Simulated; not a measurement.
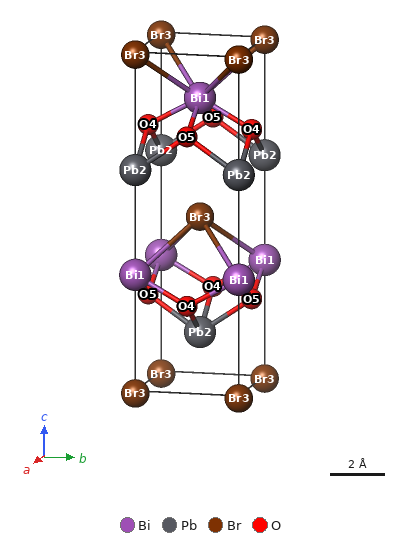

The input geometry (ball-and-stick view of the cell 2 times as large as that of the calculation, set on its symmetry axes, seen slightly off an axis; atoms are numbered from 1 in the order of the input).

**Run report: BiPbBrO₂, single-point calculation**

System: BiPbBrO₂ (5 atoms in the cell).
Method: DFT, PBE, dispersion d3bj, plane waves, PAW, no spin polarisation.

The structure derives from a Materials Project entry. Figures and captions count atoms from 1; the log counts them from 0 in places.

**Input**
```yaml
crystal:
  lattice:
    - [-1.9915361639, 1.9915361639, 6.4464927776]
    - [1.9915361639, -1.9915361639, 6.4464927776]
    - [1.9915361639, 1.9915361639, -6.4464927776]
  atoms:
    - { symbol: Bi, position: [0.3424292529, 0.3424292529, 0.0] }
    - { symbol: Pb, position: [0.6515083681, 0.6515083681, 0.0] }
    - { symbol: Br, position: [0.9923922844, 0.9923922844, 0.0] }
    - { symbol: O, position: [0.7568345473, 0.2568345473, 0.5] }
    - { symbol: O, position: [0.2568345473, 0.7568345473, 0.5] }
basis:
  ecutwfc: 420
kpoints:
  mp_grid: { grid: [4, 4, 4] }
  band_path:
    path:
      - [[0.0, 0.0, 0.0], [0.0, 0.0, 0.5], [0.25, 0.25, 0.25], [0.0, 0.5, 0.0], [0.0, 0.0, 0.0], [0.5, 0.5, -0.5], [0.27385994, 0.72614006, -0.27385994]]
      - [[-0.27385994, 0.27385994, 0.27385994], [0.0, 0.0, 0.0]]
      - [[0.0, 0.0, 0.5], [-0.04771989, 0.04771989, 0.5]]
      - [[0.5, 0.5, -0.04771989], [0.5, 0.5, -0.5]]
    npoints: 14
hamiltonian:
  xc: pbe
  dispersion: d3bj
scf:
  occupations: { method: fixed }
  n_extra_bands: 12
output:
  forces: true
  stress: true
  eigenvalues: true
  populations: true
  dos: { projected: true, de: 0.02, nscf_kmesh: { grid: [6, 6, 6] } }
  bader: true
```

Run as:
```bash
dft run input.yaml --threads 1 --pin off --max-ram 2560MiB --backend cpu --events-out ev --progress --plain --runs-dir out
```

**Log**
```
basis.fft_grid_basis auto: the FFT boxes are laid along the combinations [[1, 0, 1], [0, 1, 1], [0, 0, 1]] of the cell's own vectors, 3.983, 3.983 and 7.035 Å long. The dense box has 27×27×48 points. Along the cell's own vectors, as sized, it would have 48×48×48, 3.16 times as many. Of the 8 symmetry operations that the crystal satisfies within crystal.symmetry.tolerance (time reversal apart; of a slab, those that keep its plane) the dense box along the cell's own vectors carries 8, and the one as laid loses 6 of those. basis.fft_grid_basis: typed keeps the cell's own vectors: state it where this run's energies or levels are differenced outside the engine with another run's, or held beside a run that keeps those vectors.
scf.n_extra_bands = 12 over 24 filled bands (N_el = 48.0): the run solves 36 bands
Engine: dft, x86_64-unknown-linux-gnu
Pseudopotentials: kind: paw
Pseudopotential: Bi, paw, valence charge 15, recommended cutoff 420 eV (normal), Bi.paw
Pseudopotential: Pb, paw, valence charge 14, recommended cutoff 420 eV (normal), Pb.paw
Pseudopotential: Br, paw, valence charge 7, recommended cutoff 420 eV (normal), Br.paw
Pseudopotential: O, paw, valence charge 6, recommended cutoff 420 eV (normal), O.paw
Functional definition: PBE
  parameter kappa = 0.804
  parameter beta = 0.06672455060314922
  exchange = pbe_x(kappa = kappa, mu = beta*pi^2/3)
  correlation = pbe_c(beta = beta)
Crystal: 5 atoms, lattice volume = 102.273 Å³
Basis set: ecut = 420 eV, 1977 PW (Γ), FFT grids on a1+a3, a2+a3, a3, exchange–correlation on 54×54×96 points (8 copies of the dense FFT grid, shifted against one another)
Bands: 36, of which v1, the nominal top of the filled ones, is band 24 counted from 1 (23 counted from 0)
Symmetry: 8 space group operations
Space group: I4mm (ITA 107), of the structure as read, at distance tolerance 4.7e-5 Å
k-points: 13 of 64 (time reversal used)
Non-local potential: Bi, projectors of the file, l = 0: 2, l = 1: 2, l = 2: 2, l = 3: 2
Non-local potential: Pb, projectors of the file, l = 0: 2, l = 1: 2, l = 2: 2, l = 3: 2
Non-local potential: Br, projectors of the file, l = 0: 2, l = 1: 2, l = 2: 2
Non-local potential: O, projectors of the file, l = 0: 2, l = 1: 2, l = 2: 1
PAW form: soft (Blöchl's): semilocal exchange-correlation on the pseudo side does not see the compensation charge
PAW one-centre angular grid: Bi, 590 points (default); XC on 64 Gauss nodes
PAW one-centre angular grid: Pb, 590 points (default); XC on 64 Gauss nodes
PAW one-centre angular grid: Br, 110 points (default); XC on 64 Gauss nodes
PAW one-centre angular grid: O, 110 points (default); XC on 64 Gauss nodes
Initial density: superposition of atomic densities (neutral atoms: chi_scale 0, normalization atom), corrected by the library's trained network
Initial wavefunctions: pseudopotential atomic-orbital guess
Functional: x = pbe(κ = 0.804, μ = 0.2195149727645171), c = pbe(β = 0.06672455060314922)
SCF iter   1: F=—  HF=-28223.347083 eV  |F-HF|=—  |Δ(HF+E_count)|=         —  Δρ=1.34e-3  dr2=1.28e-3  ethr=1.77e-3  ⟨swp⟩=5.0  Hψ=1800  notcnv=0  defer=123
preconditioner: auto → Resta (q_TF=auto, 2.405 Å⁻¹)  ε∞=2.7  [insulator: Δε(μ)=1.834 eV  Ē_g=19.245 eV  n_scr=24 (ndim 8)  ℏωp=25.4 eV  f_vac=0.003  ε∞_Penn≈2.7]
SCF iter   2: F=—  HF=-28223.347108 eV  |F-HF|=—  |Δ(HF+E_count)|=   2.50e-5  Δρ=7.34e-4  dr2=3.04e-4  ethr=2.66e-6  ⟨swp⟩=2.9  Hψ=1024  notcnv=0  defer=130
SCF iter   3: F=—  HF=-28223.347369 eV  |F-HF|=—  |Δ(HF+E_count)|=   2.61e-4  Δρ=4.57e-4  dr2=2.20e-4  ethr=6.34e-7  ⟨swp⟩=2.0  Hψ=737  notcnv=0  defer=130
SCF iter   4: F=—  HF=-28223.347359 eV  |F-HF|=—  |Δ(HF+E_count)|=   1.06e-5  Δρ=1.15e-4  dr2=9.24e-6  ethr=4.58e-7  ⟨swp⟩=2.0  Hψ=493  notcnv=0  defer=122
SCF iter   5: F=—  HF=-28223.347364 eV  |F-HF|=—  |Δ(HF+E_count)|=   5.41e-6  Δρ=3.38e-5  dr2=1.17e-6  ethr=1.92e-8  ⟨swp⟩=2.1  Hψ=567  notcnv=0  defer=117
SCF iter   6: F=-28223.347366 eV  HF=-28223.347366 eV  |F-HF|=8.76e-8  |Δ(HF+E_count)|=   1.40e-6  Δρ=9.23e-6  dr2=7.38e-8  ethr=2.08e-10  ⟨swp⟩=14.5  Hψ=3549  notcnv=0
SCF 1 converged in 6 iterations: F = -28223.347366 eV  dr2 = 7.38e-8
  greatest PAW one-centre occupation: 0.991 electrons in one spin orbital (limit 2), on the Bi atom at site 0 (counted from 0), in its partial waves of l = 2
```

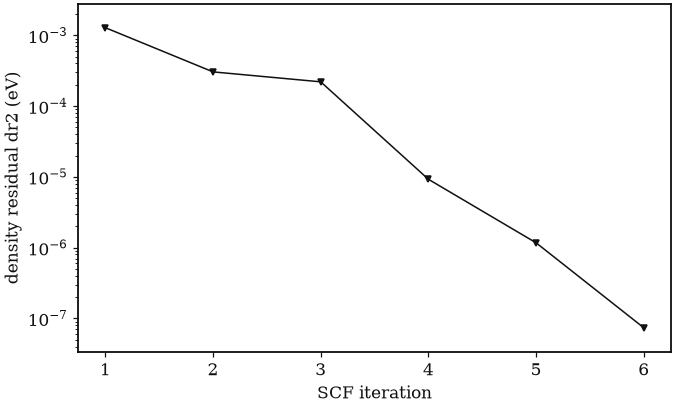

Convergence of the self-consistent field: density residual dr2 against the SCF iteration. The residual falls at every step.

```
NSCF: frozen V_eff on 130 k-points
NSCF: frozen V_eff on 30 k-points
SCF converged after 6 iterations
Free energy (F): -28223.347366 eV
Harris-Foulkes:  -28223.347366 eV  (|F-HF|=8.76e-8)
Internal energy: -28223.347366 eV  (E = F + TS)
E sigma→0 (E₀):  -28223.347366 eV
Fermi energy:    7.739974 eV
--- Per-component energies (eV) ---
  E_band       = -162.686994
  E_kinetic    = 1071.908599
  E_local      = -3967.593255  (includes V_loc(G=0)·N_el)
  E_nonlocal   = 1081.362615
  E_hartree    = 1461.538417
  E_xc         = -785.408458
  E_vxc        = -569.891315  (∫ρ·V_xc dr)
  E_paw        = -23630.005677  (= ΣΔE_a)
  E_vpaw       = -701.555976  (= ΣTr[D̂ρ^β])
  E_aug_tail   = 0.004494  (compensation charges beyond the density's cutoff)
  E_ewald      = -3453.767683
  E_disp       = -1.386417  (pairwise vdW)
  E_smearing   = -0.000000  (= −TS)
  E_closure    = -0.000000  (closes the sum)
  Σ components = -28223.347366   (vs F -28223.347366, Δ=0.00e0)
--- Forces (eV/Å), atoms counted from 1 ---
  atom   1  Bi     0.00000000     0.00000000     0.00035545
  atom   2  Pb    -0.00000000     0.00000000    -0.00087222
  atom   3  Br     0.00000000     0.00000000     0.00078779
  atom   4  O     -0.00000000    -0.00000000    -0.00008619
  atom   5  O      0.00000000    -0.00000000    -0.00008619
  max |Σ_I F_I| component: 9.86e-5 eV/Å
--- Stress (GPa, compression-positive) ---
       -0.000245       0.000000      -0.000000
        0.000000      -0.000245       0.000000
       -0.000000       0.000000       0.000325
  P = ⅓ Tr σ = -0.0001 GPa (-0.001 kbar)
--- Band table (eV; the first three rows and the last of 13) ---
  k-point 0: bands = ["-14.4559", "-14.3389", "-14.3213", "-14.3213", "-14.2499", "-10.3069", "-8.7118", "-7.4102", "-7.4102", "-7.4045", "-7.3798", "-6.8667", "-5.9379", "-1.0635", "1.9415", "3.6067", "3.6067", "6.1178", "6.3017", "6.3300", "6.3300", "6.6546", "6.6546", "7.5815", "9.5660", "12.7325", "13.3163", "13.3163", "14.5116", "14.5116", "14.9666", "16.6553", "18.3374", "18.6227", "19.5569", "20.4651"]
  k-point 1: bands = ["-14.4156", "-14.3731", "-14.3157", "-14.3092", "-14.2632", "-9.7982", "-8.9623", "-7.4211", "-7.4148", "-7.3786", "-7.2899", "-6.9328", "-5.7144", "-1.5508", "1.1871", "3.1541", "4.5352", "4.7080", "5.2181", "6.3552", "6.4950", "6.8913", "7.0778", "7.5377", "10.5191", "12.2123", "12.3291", "13.6582", "13.9646", "14.5178", "16.7911", "17.7007", "17.9218", "19.1472", "19.7293", "20.4642"]
  k-point 2: bands = ["-14.4086", "-14.4085", "-14.3037", "-14.2779", "-14.2587", "-9.2331", "-9.2309", "-7.4612", "-7.3614", "-7.3527", "-7.0269", "-7.0220", "-5.5521", "-2.4681", "0.6127", "3.8501", "4.3494", "4.9432", "5.1162", "5.7891", "6.0004", "6.6242", "6.7864", "7.3492", "10.3558", "12.0157", "12.6226", "12.7924", "14.4115", "15.0491", "15.8118", "18.1237", "19.5489", "20.1306", "20.8488", "21.4885"]
  k-point 12: bands = ["-14.4559", "-14.3390", "-14.3214", "-14.3214", "-14.2499", "-10.2978", "-8.7118", "-7.4097", "-7.4097", "-7.4018", "-7.3798", "-6.8666", "-5.9950", "-0.9135", "1.8073", "3.5443", "3.5443", "6.3074", "6.4088", "6.4618", "6.4618", "6.7027", "6.7027", "7.2978", "9.8290", "12.3267", "12.5695", "12.5695", "14.6957", "15.1362", "15.1362", "15.2228", "19.6223", "19.7900", "20.3718", "20.5368"]
--- Löwdin populations: 5 sites ---
  site symbol       q [e]
     0     Bi     13.6799
     1     Pb     13.2022
     2     Br      7.3890
     3      O      6.7758
     4      O      6.7758
  spilling = 0.003693 (of n_electrons = 48.000000)
--- Bader charges: 5 sites ---
  site symbol  charge [e]  shift [e]
     0     Bi      1.7700     0.0011
     1     Pb      1.2754     0.0005
     2     Br     -0.6875     0.0000
     3      O     -1.1790     0.0008
     4      O     -1.1790     0.0008
  estimated error of the sums over rays = 2.5e-4 e
```

**File bader_charges.tsv**
```
# site	symbol	x_ang	y_ang	z_ang	partial_charge_e	electrons	volume_ang3	relative_density_drop	shared_charge_e	partial_wave_shift_e
# quadrature_error_electrons = 2.5e-4
0	Bi	0.0000	0.0000	4.4149	1.77003	81.22997	20.32	-	1.77003	0.00113
1	Pb	0.0000	0.0000	8.3999	1.27542	80.72458	22.80	-	1.27542	0.00047
2	Br	0.0000	0.0000	12.7949	-0.68752	35.68752	32.54	-	-0.68752	0.00000
3	O	0.0000	1.9915	3.3114	-1.17897	9.17897	13.31	-	-1.17897	0.00080
4	O	1.9915	0.0000	3.3114	-1.17896	9.17896	13.31	-	-1.17896	0.00080
```

**Results in brief**

| quantity | value |
| --- | --- |
| outcome | converged |
| space group (tolerance 0.01 Å) | I4mm (107) |
| electrons treated | 48 |
| free energy | −28223.3474 eV |
| Fermi energy | 7.740 eV |
| gap on the k-point mesh | 1.83 eV |
| gap on the band path | 1.73 eV |
| pressure | 0.00 GPa |
| largest force (length of the vector) | 0.001 eV/Å |
| hardware | 1 thread of AMD EPYC (Zen 5), 128 GiB of memory available, shared host |
| wall time | 37 s |
| peak memory | 0.55 GiB |

**Remarks**

These settings are looser than, or depart from, a standard set-up, so the numbers are not reference values for this system. Spin–orbit coupling is left out, which matters for Bi and Pb.
